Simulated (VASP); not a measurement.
# The band structure of ScAl₃, by element

ScAl₃, cubic, space group Pm3̄m (No. 221); a = 4.194 Å. An r²SCAN calculation by VASP (7 × 7 × 7 k-points). The size of the dots shows how much of each state lies on each element, as shares of the weight projected on atoms.

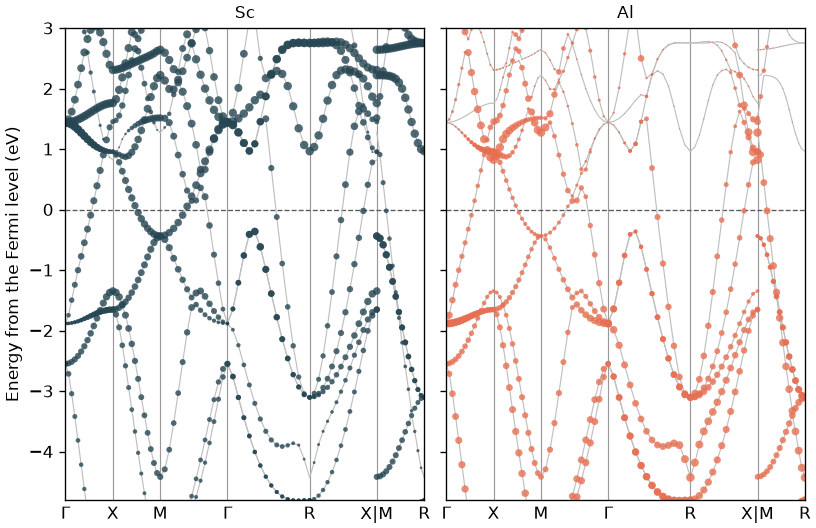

Within 0.3 eV of the Fermi level the states on these lines have 66 % of their weight on Sc and 34 % on Al.

The run (VASP, SCF and bands, r2SCAN, ScAl3, 4 atoms, k-mesh 7×7×7, cutoff 400 eV) took 29 s on 4 MPI ranks of Intel Xeon 6975P-C (Granite Rapids), shared host.
